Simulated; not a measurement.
## CsI: optical spectrum from first principles

Wanted: where CsI starts to absorb, how strongly, and its refractive index.

Main program and level: unnamed code; DFT, PBE, plane-wave PAW, default files, scalar-relativistic, independent-particle optical response without local fields.

## Step 1: The structure

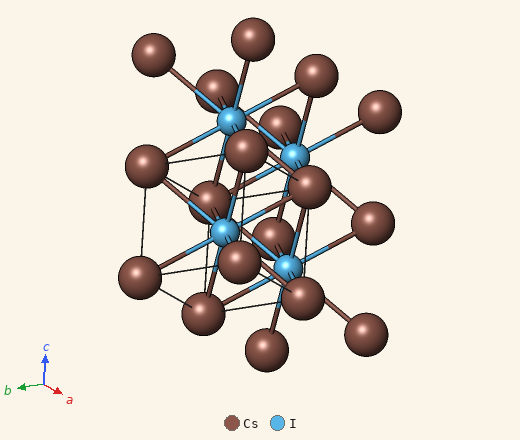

Start, viewed from a free direction; caesium brown, iodine blue. 2×1×2 cells are drawn. Some periodic images of atoms are drawn too.

## Step 2: Ground state and bands

The self-consistent density comes first; it also tells whether there is a gap, which decides the occupations and the need for a Drude term.

This step: DFT, PBE, plane-wave PAW, default files, scalar-relativistic, ground state.

Contents of input.yaml:

```yaml
crystal:
  lattice:
    - [4.5667, 0.0, 0.0]
    - [0.0, 4.5667, 0.0]
    - [0.0, 0.0, 4.5667]
  atoms:
    - { symbol: Cs, position: [0.0, 0.0, 0.0] }
    - { symbol: I, position: [0.5, 0.5, 0.5] }
kpoints:
  mp_grid: { grid: [5, 5, 5] }
  band_path:
    path:
      - [[0.0, 0.0, 0.0], [0.0, 0.5, 0.0], [0.5, 0.5, 0.0], [0.0, 0.0, 0.0], [0.5, 0.5, 0.5], [0.0, 0.5, 0.0]]
      - [[0.5, 0.5, 0.0], [0.5, 0.5, 0.5]]
    npoints: 10
scf:
  occupations: { method: fermi_dirac, width: 0.05 }
  n_extra_bands: 6
hamiltonian:
  xc: pbe
  pseudopotentials: { kind: paw }
output:
  forces: true
  stress: true
  populations: true
  write_bands: true
  write_density: true
  write_potential: true
  elf: true
  volumetric_format: npy
```

The run is started by

```
$ dft run input.yaml --threads 4 --pin off --max-ram 8192MiB --backend cpu --events-out ev --progress --plain --runs-dir out
```

Planned after this: spectrum; static response with local fields. Settings of the main run: response mesh 8×8×8, line width 0.1 eV, cutoff 420 eV, fixed occupations.

Q: Predict the gap on the path; least direct gap on the path; and electronic dielectric constant ε∞, mean over x, y and z.

Light drives vertical transitions, so the absorption sets in only above the least direct gap, 3.97 eV, apart from the broadening. At this level (PBE, independent particles) CsI has ε∞ = 3.73 (3.35 with local fields) and n = 1.94 at 1550 nm; absorption sets in near 4.0 eV, and Im ε peaks at 5.6 eV. The gap is indirect (3.89 eV), so absorption without phonons can begin only at the direct gap of 3.97 eV.

- gap on the path: 3.89 eV
- least direct gap on the path: 3.97 eV
- electronic dielectric constant ε∞, mean over x, y and z (by symmetry where fewer were run) (independent particles): 3.73
- absorption onset, first axis (α over 10⁴ cm⁻¹, or the direct gap if that lies higher): 3.99 eV
- main peak of Im epsilon, first axis: 5.60 eV
- electronic dielectric constant ε∞, mean over x, y and z (by symmetry where fewer were run) (static response with local fields): 3.35

Absorption passes 10⁴ cm⁻¹ from the direct gap on, 3.97 eV, in the ultraviolet, so the visible is passed. Distinct maxima of Im ε, read by a parabola through the highest points, lie at 5.60 eV (7.6), 7.42 eV (7.0), 12.15 eV (3.2) and 13.33 eV (3.0). The f-sum over the summed bands holds 22.1 of the cell's 26 electrons outside the frozen cores, 14 of which lie in bands more than 12 eV below the Fermi level, whose transitions come at higher energies. Up to 22 eV the strength has a mean oscillator energy of 9.1 eV, well above the main peak, so higher transitions carry much of it. A film 1 µm thick would pass 80 % of daylight and look colourless in transmission (x = 0.314, y = 0.331). With local fields and the functional's kernel the static response is 3.35 against 3.73 for independent particles (-10 %). In the base spectrum excitons and phonon-assisted transitions are missing, and so are local fields; PBE gaps are as a rule too small, which pulls the onset down and ε∞ up. In the base run ε includes the program's bounded estimate of what the bands above those summed add. Spin-orbit coupling is left out although heavy atoms are present.

Measured cost of this study's runs, whether or not they are used above (PBE, CsI, 2 atoms, k-mesh 5×5×5, cutoff 420 eV), all on 4 threads of Arm Neoverse V2, shared host:

| run | dense mesh | wall time |
| --- | --- | --- |
| SCF and bands | – | 0.96 s |
| SCF and optical response | 8×8×8 | 11 s |
| dielectric response | – | 6 s |

[Logs are printed without paths, hosts, clocks, repeated set-up lines and the standing remarks that a program may print on its own settings, such as how far it seeks lower states.]

[Hosts, paths, dates, database ids (printed as entryN), source tags and the programs' standing remarks are cut or masked in the printed files.]
